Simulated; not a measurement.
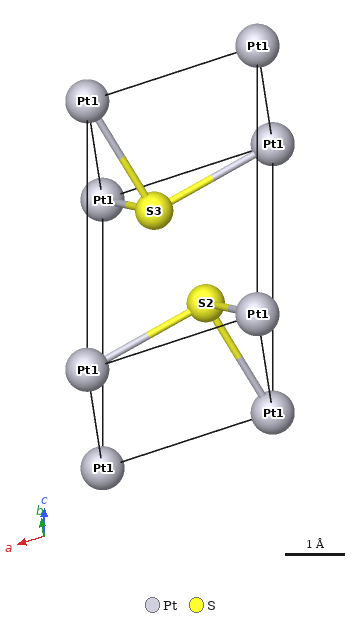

*The input geometry (ball-and-stick view of the cell of the calculation, seen at an oblique angle; atoms are numbered from 1 in the order of the input). An atom can appear more than once, as a periodic image.*

**Run report: PtS2, geometry relaxation**

The run: geometry relaxation of PtS2 (P-3m1, 3 atoms in the cell). Method and program: DFT r2SCAN + D4, scalar-relativistic, plane waves, PAW, no spin polarisation.

The structure derives from an entry of the Crystallography Open Database. It belongs to a series of runs on one base structure; here: volume 18.849 Å³/atom. Figures and captions count atoms from 1; the log counts them from 0 in places.

Log
```
Engine: dft, aarch64-unknown-linux-gnu
Pseudopotentials: kind: paw
Pseudopotential: Pt, paw, valence charge 18, recommended cutoff 500 eV (meta_gga), Pt.paw
Pseudopotential: S, paw, valence charge 6, recommended cutoff 500 eV (meta_gga), S.paw
Functional definition: r2SCAN
  parameter k0 = 0.174
  parameter k1 = 0.065
  parameter a1 = 4.9479
  exchange = r2scan_x(k0 = k0, k1 = k1, a1 = a1)
  correlation = r2scan_c
Crystal: 3 atoms, lattice volume = 56.546 Å³
Basis set: ecut = 500 eV, 1435 PW (Γ), exchange–correlation on 108×108×160 points (64 copies of the dense FFT grid, shifted against one another)
Bands: 19, of which v1, the nominal top of the filled ones, is band 15 counted from 1 (14 counted from 0)
Symmetry: 12 space group operations
Space group: P-3m1 (ITA 164), of the structure as read, at distance tolerance 3.8e-5 Å
k-points: 50 of 384
Non-local potential: Pt, projectors of the file, l = 0: 3, l = 1: 2, l = 2: 2, l = 3: 1
Non-local potential: S, projectors of the file, l = 0: 2, l = 1: 2, l = 2: 2
PAW form: soft (Blöchl's): semilocal exchange-correlation on the pseudo side does not see the compensation charge
PAW frozen core: Pt, regenerated for the run's functional (the file was generated under x = pbe(κ = 0.804, μ = 0.2195149727645171), c = pbe(β = 0.06672455060314922))
PAW frozen core: S, regenerated for the run's functional (the file was generated under x = pbe(κ = 0.804, μ = 0.2195149727645171), c = pbe(β = 0.06672455060314922))
PAW one-centre angular grid: Pt, 590 points (default); XC on 160 Gauss nodes
PAW one-centre angular grid: S, 302 points (default); XC on 160 Gauss nodes
Initial density: superposition of atomic densities (neutral atoms: chi_scale 0, normalization atom), corrected by the library's trained network
Initial wavefunctions: pseudopotential atomic-orbital guess
Functional: x = r2scan, c = r2scan; τ floored in thin density (d = 2e-4 eV/Å³)
SCF iter   1: F=—  HF=-14350.175701 eV  |F-HF|=—  |Δ(HF+E_count)|=         —  Δρ=8.63e-3  dr2=4.06e-2  dr2_τ=8.87e-2  ethr=1.77e-3  ⟨swp⟩=5.9  Hψ=4967  notcnv=0
preconditioner: auto → Resta (q_TF=auto, 2.455 Å⁻¹)  ε∞=6.1  [insulator: Δε(μ)=0.983 eV  Ē_g=10.287 eV  σ=0.050 eV  W_gap=1.00  n_scr=22 (ndim 8)  ℏωp=23.2 eV  f_vac=0.023  D(μ)=0.00/eV (n_scr^D=0)  ε∞_Penn≈6.1]
SCF iter   2: F=—  HF=-14350.210657 eV  |F-HF|=—  |Δ(HF+E_count)|=   3.50e-2  Δρ=5.01e-3  dr2=5.14e-3  dr2_τ=2.42e-3  ethr=1.35e-4  ⟨swp⟩=2.1  Hψ=2000  notcnv=0
SCF iter   3: F=—  HF=-14350.211442 eV  |F-HF|=—  |Δ(HF+E_count)|=   7.85e-4  Δρ=2.79e-3  dr2=1.45e-3  dr2_τ=9.74e-5  ethr=1.71e-5  ⟨swp⟩=1.0  Hψ=950  notcnv=0
SCF iter   4: F=—  HF=-14350.211919 eV  |F-HF|=—  |Δ(HF+E_count)|=   4.77e-4  Δρ=2.61e-4  dr2=2.39e-5  dr2_τ=2.26e-6  ethr=4.85e-6  ⟨swp⟩=2.0  Hψ=1501  notcnv=0
SCF iter   5: F=—  HF=-14350.211932 eV  |F-HF|=—  |Δ(HF+E_count)|=   1.26e-5  Δρ=5.97e-5  dr2=2.27e-6  dr2_τ=2.19e-7  ethr=7.95e-8  ⟨swp⟩=2.5  Hψ=1637  notcnv=0
SCF iter   6: F=-14350.211933 eV  HF=-14350.211933 eV  |F-HF|=5.07e-8  |Δ(HF+E_count)|=   8.57e-7  Δρ=1.15e-5  dr2=7.11e-8  dr2_τ=4.74e-9  ethr=3.33e-10  ⟨swp⟩=3.4  Hψ=4189  notcnv=0
SCF 1 converged in 6 iterations: F = -14350.211933 eV  dr2 = 7.11e-8
  greatest PAW one-centre occupation: 1.000 electrons in one spin orbital (limit 2), on the Pt atom at site 0 (counted from 0), in its partial waves of l = 0
relax step   1: F+E_penalty+E_count = -14350.21193263 eV  Δ(F+E_penalty+E_count) = +0.000e0 eV  max|allowed force component| = 2.923e-1 eV/Å  Δτ_max = 0.0000 Å  P = +2.608 GPa  Ω = 56.546 Å³  fix = [volume]  reactions: volume +2.608 GPa  (6 SCF iters, dr2 threshold 1.00e-7 eV, accepted)
Basis set: ecut = 500 eV, 1447 PW (Γ), exchange–correlation on 108×108×160 points (64 copies of the dense FFT grid, shifted against one another)
Initial density: handed on by an earlier stage of this run
Initial wavefunctions: those handed on with the density
iter 1 solved again at ethr=8.14e-6 eV; its pass at ethr=3.10e-3 eV (dr2=2.44e-3 eV) is discarded
SCF iter   1: F=—  HF=-14350.213536 eV  |F-HF|=—  |Δ(HF+E_count)|=         —  Δρ=2.49e-3  dr2=2.69e-3  dr2_τ=1.11e-2  ethr=8.14e-6  ⟨swp⟩=2.0  Hψ=5982  notcnv=0
preconditioner: auto → Resta (q_TF=auto, 2.455 Å⁻¹)  ε∞=6.2  [insulator: Δε(μ)=0.933 eV  Ē_g=10.142 eV  σ=0.050 eV  W_gap=1.00  n_scr=22 (ndim 8)  ℏωp=23.2 eV  f_vac=0.020  D(μ)=0.00/eV (n_scr^D=0)  ε∞_Penn≈6.2]
SCF iter   2: F=—  HF=-14350.220185 eV  |F-HF|=—  |Δ(HF+E_count)|=   6.65e-3  Δρ=1.39e-3  dr2=5.82e-4  dr2_τ=1.00e-4  ethr=8.14e-6  ⟨swp⟩=2.0  Hψ=1700  notcnv=0
SCF iter   3: F=—  HF=-14350.220248 eV  |F-HF|=—  |Δ(HF+E_count)|=   6.33e-5  Δρ=6.51e-4  dr2=1.29e-4  dr2_τ=7.11e-6  ethr=1.94e-6  ⟨swp⟩=2.0  Hψ=1432  notcnv=0
SCF iter   4: F=—  HF=-14350.220288 eV  |F-HF|=—  |Δ(HF+E_count)|=   3.98e-5  Δρ=7.65e-5  dr2=2.99e-6  dr2_τ=1.43e-7  ethr=4.29e-7  ⟨swp⟩=2.1  Hψ=1419  notcnv=0
SCF iter   5: F=-14350.220290 eV  HF=-14350.220290 eV  |F-HF|=1.02e-7  |Δ(HF+E_count)|=   1.75e-6  Δρ=1.80e-5  dr2=2.01e-7  dr2_τ=1.27e-8  ethr=1.00e-9  ⟨swp⟩=3.2  Hψ=4282  notcnv=0
SCF 2 converged in 5 iterations: F = -14350.220290 eV  dr2 = 2.01e-7
relax step   2: F+E_penalty+E_count = -14350.22029007 eV  Δ(F+E_penalty+E_count) = -8.357e-3 eV  max|allowed force component| = 7.210e-2 eV/Å  Δτ_max = 0.0278 Å  P = -0.032 GPa  Ω = 56.546 Å³  fix = [volume]  reactions: volume -0.032 GPa  (5 SCF iters, dr2 threshold 3.00e-7 eV, accepted)
Basis set: ecut = 500 eV, 1459 PW (Γ), exchange–correlation on 108×108×160 points (64 copies of the dense FFT grid, shifted against one another)
iter 1 solved again at ethr=4.62e-7 eV; its pass at ethr=3.10e-3 eV (dr2=1.38e-4 eV) is discarded
SCF iter   1: F=—  HF=-14350.220460 eV  |F-HF|=—  |Δ(HF+E_count)|=         —  Δρ=6.00e-4  dr2=1.25e-4  dr2_τ=7.37e-4  ethr=4.62e-7  ⟨swp⟩=3.0  Hψ=5726  notcnv=0
preconditioner: auto → Resta (q_TF=auto, 2.455 Å⁻¹)  ε∞=6.2  [insulator: Δε(μ)=0.960 eV  Ē_g=10.150 eV  σ=0.050 eV  W_gap=1.00  n_scr=22 (ndim 8)  ℏωp=23.2 eV  f_vac=0.020  D(μ)=0.00/eV (n_scr^D=0)  ε∞_Penn≈6.2]
SCF iter   2: F=—  HF=-14350.220884 eV  |F-HF|=—  |Δ(HF+E_count)|=   4.24e-4  Δρ=3.21e-4  dr2=2.56e-5  dr2_τ=2.86e-6  ethr=4.17e-7  ⟨swp⟩=2.0  Hψ=1550  notcnv=0
SCF iter   3: F=—  HF=-14350.220889 eV  |F-HF|=—  |Δ(HF+E_count)|=   5.41e-6  Δρ=1.01e-4  dr2=5.44e-6  dr2_τ=1.20e-6  ethr=8.52e-8  ⟨swp⟩=2.1  Hψ=1417  notcnv=0
SCF iter   4: F=—  HF=-14350.220889 eV  |F-HF|=—  |Δ(HF+E_count)|=   2.61e-7  Δρ=2.56e-5  dr2=3.56e-7  dr2_τ=2.74e-8  ethr=1.81e-8  ⟨swp⟩=2.6  Hψ=1348  notcnv=0
SCF iter   5: F=-14350.220890 eV  HF=-14350.220890 eV  |F-HF|=7.77e-9  |Δ(HF+E_count)|=   1.08e-7  Δρ=8.00e-6  dr2=4.26e-8  dr2_τ=2.89e-9  ethr=1.00e-9  ⟨swp⟩=5.0  Hψ=3966  notcnv=0
SCF 3 converged in 5 iterations: F = -14350.220890 eV  dr2 = 4.26e-8
relax step   3: F+E_penalty+E_count = -14350.22088952 eV  Δ(F+E_penalty+E_count) = -5.994e-4 eV  max|allowed force component| = 3.667e-3 eV/Å  Δτ_max = 0.0041 Å  P = +0.091 GPa  Ω = 56.546 Å³  energy of the carried Pulay correction = +4.288e-18 eV  fix = [volume]  reactions: volume +0.091 GPa  (5 SCF iters, dr2 threshold 3.00e-7 eV, accepted)
Initial wavefunctions: pseudopotential atomic-orbital guess (no wavefunctions were taken with the density)
iter 1 solved again at ethr=1.18e-7 eV; its pass at ethr=3.10e-3 eV (dr2=3.53e-5 eV) is discarded
SCF iter   1: F=—  HF=-14350.220865 eV  |F-HF|=—  |Δ(HF+E_count)|=         —  Δρ=9.58e-5  dr2=1.65e-7  dr2_τ=3.58e-7  ethr=1.18e-7  ⟨swp⟩=3.5  Hψ=7593  notcnv=0
preconditioner: auto → Resta (q_TF=auto, 2.455 Å⁻¹)  ε∞=6.2  [insulator: Δε(μ)=0.957 eV  Ē_g=10.151 eV  σ=0.050 eV  W_gap=1.00  n_scr=22 (ndim 8)  ℏωp=23.2 eV  f_vac=0.020  D(μ)=0.00/eV (n_scr^D=0)  ε∞_Penn≈6.2]
SCF iter   2: F=—  HF=-14350.220892 eV  |F-HF|=—  |Δ(HF+E_count)|=   2.67e-5  Δρ=4.84e-5  dr2=4.94e-8  dr2_τ=4.51e-7  ethr=5.49e-10  ⟨swp⟩=2.0  Hψ=1486  notcnv=0
SCF iter   3: F=—  HF=-14350.220899 eV  |F-HF|=—  |Δ(HF+E_count)|=   7.49e-6  Δρ=1.75e-6  dr2=2.55e-9  dr2_τ=1.44e-10  ethr=1.65e-10  ⟨swp⟩=2.0  Hψ=1500  notcnv=0
SCF iter   4: F=—  HF=-14350.220899 eV  |F-HF|=—  |Δ(HF+E_count)|=   1.14e-9  Δρ=9.91e-7  dr2=6.06e-10  dr2_τ=1.57e-10  ethr=8.49e-12  ⟨swp⟩=2.0  Hψ=1371  notcnv=0
SCF iter   5: F=-14350.220899 eV  HF=-14350.220899 eV  |F-HF|=2.31e-10  |Δ(HF+E_count)|=  4.47e-10  Δρ=4.19e-7  dr2=6.19e-11  dr2_τ=2.58e-11  ethr=1.00e-12  ⟨swp⟩=3.0  Hψ=3964  notcnv=0
SCF 4 converged in 5 iterations: F = -14350.220899 eV  dr2 = 6.19e-11
relax step   4: F+E_penalty+E_count = -14350.22089924 eV  Δ(F+E_penalty+E_count) = -9.718e-6 eV  max|allowed force component| = 3.777e-3 eV/Å  Δτ_max = 0.0000 Å  P = +0.091 GPa  Ω = 56.546 Å³  fix = [volume]  reactions: volume +0.091 GPa  stress off target by 2.52e-2 GPa on what of the cell is left free  SCF on the basis re-selected at this cell (its energy is not comparable with the rows above)  (5 SCF iters)
```

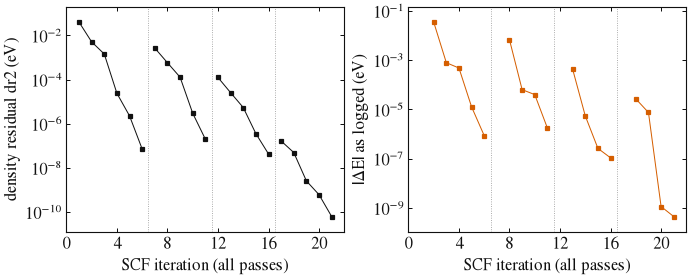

*Convergence of the self-consistent field: density residual dr2 and size of the energy change against the SCF iteration. The dotted lines part the SCF passes of the relaxation: geometry steps, rejected trials and re-solves on a re-selected basis.*

The passes take 6, 5, 5 and 5 iterations.

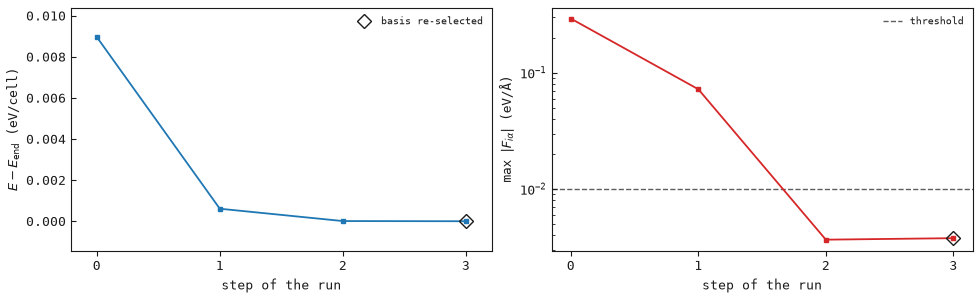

*Progress of the relaxation, step by step (the first geometry is step 0 here and step 1 in the log).*

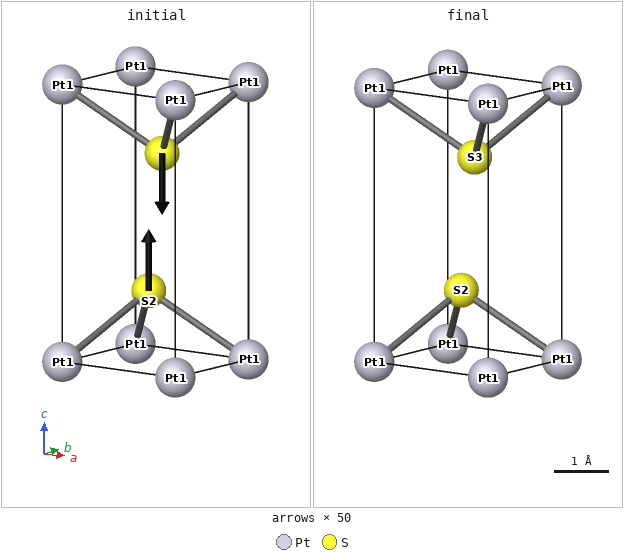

*Before (left) and after (right) the relaxation, at one scale (ball-and-stick view of the cell of the calculation, seen slightly off an axis). The black arrows give the displacements (without the part carried along by the change of the cell), magnified 50 times.*

After 2 geometry steps the energy has fallen by 9.0 meV per cell of the calculation. The largest force component goes from 0.29 to 0.0038 eV/Å. Pressure: 2.61 GPa at the start and 0.09 GPa at the end. The largest moves relative to the cell, 0.023 Å, are those of S2 and S3. Pt stays in place. The drawn cell changes at constant volume: a = b 3.529 → 3.551 Å (+0.6 %), c 5.244 → 5.179 Å (−1.2 %). Among the contacts that change: Pt1–S2 2.373 → 2.388 Å. The space group stays P-3m1 (No. 164). A last SCF at the same geometry on a re-selected plane-wave basis shifts the energy by next to nothing (0.0 meV per cell of the calculation). (Atoms are counted from 1 in the order of the input.)

```
basis re-selected at this cell: Δ(F+E_penalty+E_count) = -9.718e-6 eV, ΔP = -0.000 GPa vs the last step (what re-selecting the basis moved, of the pressure what is left beyond the Pulay correction that the steps carried, after the strain that the cell walked since its last selection, with what the two solves' SCF thresholds leave and, on support functions, any second-order correction that the steps lacked; it is no measure of the basis error at this ecutwfc). This SCF's stress stands 2.52e-2 GPa from its target on what of the cell is left free (relax.cell.stress_tol is 1.00e-1 GPa) and its largest allowed force component is 3.78e-3 eV/Å (relax.f_tol is 1.00e-2 eV/Å): within both
SCF converged after 5 iterations
Free energy (F): -14350.220899 eV
Harris-Foulkes:  -14350.220899 eV  (|F-HF|=2.31e-10)
Internal energy: -14350.220899 eV  (E = F + TS)
E sigma→0 (E₀):  -14350.220899 eV
Fermi energy:    10.599824 eV
--- Per-component energies (eV) ---
  E_band       = -355.928971
  E_kinetic    = 849.645633
  E_local      = -3159.620646  (includes V_loc(G=0)·N_el)
  E_nonlocal   = 256.711271
  E_hartree    = 1250.098275
  E_xc         = -433.479343
  E_vxc        = -526.534674  (∫ρ·V_xc dr)
  E_paw        = -10697.901437  (= ΣΔE_a)
  E_vpaw       = -306.781257  (= ΣTr[D̂ρ^β])
  E_aug_tail   = 0.000162  (compensation charges beyond the density's cutoff)
  E_vtau       = 30.453591  (kinetic-family band-sum trace: ∫τ·v_τ [+ j·A + Jᵃ·Aᵃ] dr)
  E_ewald      = -2414.756080
  E_disp       = -0.467707  (pairwise vdW)
  E_core_change = -0.451028  (= ΣΔE_core)
  E_smearing   = -0.000000  (= −TS)
  E_closure    = -0.000000  (closes the sum)
  Σ components = -14350.220899   (vs F -14350.220899, Δ=0.00e0)
--- Forces (eV/Å), atoms counted from 1 ---
  atom   1  Pt    -0.00000000    -0.00000000     0.00000000
  atom   2  S     -0.00000000     0.00000000    -0.00377688
  atom   3  S      0.00000000     0.00000000     0.00377688
  max |Σ_I F_I| component: 2.31e-18 eV/Å
--- Stress (GPa, compression-positive) ---
        0.103894       0.000000      -0.000000
        0.000000       0.103894      -0.000000
        0.000000      -0.000000       0.066094
  P = ⅓ Tr σ = 0.0913 GPa (0.913 kbar)
--- Band table (eV; the first three rows and the last of 50) ---
  k-point 0: bands = ["-91.3174", "-44.9247", "-44.9247", "-44.8281", "-5.5587", "-2.6850", "3.1992", "3.4915", "3.4915", "6.2751", "6.2751", "8.1244", "9.1147", "9.1147", "10.1201", "12.5400", "12.5400", "15.4645", "16.2241"]
  k-point 1: bands = ["-91.3174", "-44.9247", "-44.9247", "-44.8281", "-5.4895", "-2.8589", "3.4795", "3.4971", "3.4971", "6.2703", "6.2703", "8.0605", "9.0597", "9.0597", "9.8090", "12.6574", "12.6574", "15.5776", "16.6583"]
  k-point 2: bands = ["-91.3174", "-44.9247", "-44.9247", "-44.8281", "-5.3273", "-3.2112", "3.5084", "3.5084", "4.0965", "6.2607", "6.2607", "7.8187", "8.9555", "8.9555", "9.2816", "12.8972", "12.8972", "15.9401", "17.4391"]
  k-point 49: bands = ["-91.3168", "-44.9442", "-44.9379", "-44.8246", "-3.4815", "-3.3201", "3.3133", "3.8414", "4.4648", "5.5814", "5.8231", "6.7139", "6.7567", "8.2127", "8.3052", "12.1995", "12.6175", "17.1893", "17.8638"]
--- Relaxed structure (3 steps of the walk, 3 accepted, 1 SCFs on fresh bases) ---
  F+E_penalty+E_count = -14350.22089924 eV   max|allowed force component| = 3.777e-3 eV/Å   (the final SCF, on the basis selected at the relaxed cell)
  cell:  # Å, volume = 56.5456 Å³
    - [3.550601182199948, 1.084064878180457e-10, -1.993164393897287e-18]
    - [-1.7753005911938569, 3.0749108224380124, 9.96582196970024e-19]
    - [-2.9621067472810187e-18, -5.374935463189257e-29, 5.179216135799725]
  atoms:
    - { symbol: Pt, position: [-1.1551044807934469e-35, -1.400534875625628e-35, -8.693451915673644e-70] }
    - { symbol: S, position: [0.33333333333333326, 0.6666666666666666, 0.23662497986135228] }
    - { symbol: S, position: [0.6666666666666665, 0.3333333333333333, 0.7633750201386476] }
```

Trajectory as extended XYZ (Å, eV, eV/Å), 4 frames, from step=1 to step=4
```
3
Lattice="3.5286 0.0000 0.0000 -1.7643 3.0559 0.0000 0.0000 0.0000 5.2440" Properties=species:S:1:pos:R:3:forces:R:3 step=1 energy=-14350.21193 pressure_GPa=2.61
Pt    0.0000    0.0000    0.0000    0.0000   0.0000   0.0000
S     0.0000    2.0372    1.2172    0.0000   0.0000   0.2923
S     1.7643    1.0186    4.0268    0.0000   0.0000  -0.2923
3
Lattice="3.5449 0.0000 0.0000 -1.7725 3.0700 0.0000 0.0000 0.0000 5.1959" Properties=species:S:1:pos:R:3:forces:R:3 step=2 energy=-14350.22029 pressure_GPa=-0.03
Pt    0.0000    0.0000    0.0000    0.0000   0.0000   0.0000
S     0.0000    2.0467    1.2336    0.0000   0.0000  -0.0721
S     1.7725    1.0233    3.9623    0.0000   0.0000   0.0721
3
Lattice="3.5506 0.0000 0.0000 -1.7753 3.0749 0.0000 0.0000 0.0000 5.1792" Properties=species:S:1:pos:R:3:forces:R:3 step=3 energy=-14350.22089 pressure_GPa=0.09
Pt    0.0000    0.0000    0.0000    0.0000   0.0000   0.0000
S     0.0000    2.0499    1.2255    0.0000   0.0000  -0.0037
S     1.7753    1.0250    3.9537    0.0000   0.0000   0.0037
3
Lattice="3.5506 0.0000 0.0000 -1.7753 3.0749 0.0000 0.0000 0.0000 5.1792" Properties=species:S:1:pos:R:3:forces:R:3 step=4 energy=-14350.22090 pressure_GPa=0.09
Pt    0.0000    0.0000    0.0000    0.0000   0.0000   0.0000
S     0.0000    2.0499    1.2255    0.0000   0.0000  -0.0038
S     1.7753    1.0250    3.9537    0.0000   0.0000   0.0038
```

This output came from the following input.

The input
```yaml
crystal:
  lattice:
    - [3.5286079822, 1.0e-10, 0.0]
    - [-1.7643039912, 3.0558641525, 0.0]
    - [0.0, 0.0, 5.2439796459]
  atoms:
    - { symbol: Pt, position: [0.0, 0.0, 0.0] }
    - { symbol: S, position: [0.3333333333, 0.6666666667, 0.2321139815] }
    - { symbol: S, position: [0.6666666667, 0.3333333333, 0.7678860185] }
basis:
  ecutwfc: 500
  ecutrho_ratio: 4
kpoints:
  mp_grid: { grid: [8, 8, 6] }
hamiltonian:
  xc: r2scan
  dispersion: d4
scf:
  occupations: { method: gaussian, width: 0.05 }
output:
  forces: true
  stress: true
  eigenvalues: true
relax:
  f_tol: 0.01
  max_steps: 40
  cell: { stress_tol: 0.1, fix: [volume] }
```

Run as:
```bash
dft run input.yaml --threads 4 --pin off --max-ram 8192MiB --backend cpu --events-out ev --progress --plain --runs-dir out
```

Summary

- outcome: converged
- space group (tolerance 0.01 Å): P-3m1 (164)
- electrons treated: 30
- free energy: −14350.2209 eV
- dispersion energy: −0.4677 eV
- Fermi energy: 10.600 eV
- gap on the k-point mesh: 0.96 eV
- pressure: 0.09 GPa
- final volume: 56.55 Å³
- largest force (length of the vector) at the end: 0.004 eV/Å
- final cell: a = 3.551 Å, b = 3.551 Å, c = 5.179 Å, α = 90.00°, β = 90.00°, γ = 120.00°
- hardware: 4 threads of Arm Neoverse N1, 24 GiB of memory available, shared host
- wall time: 13 s (CPU time 50 s)
- peak memory: 0.52 GiB

Spin–orbit coupling is left out, which matters for Pt.
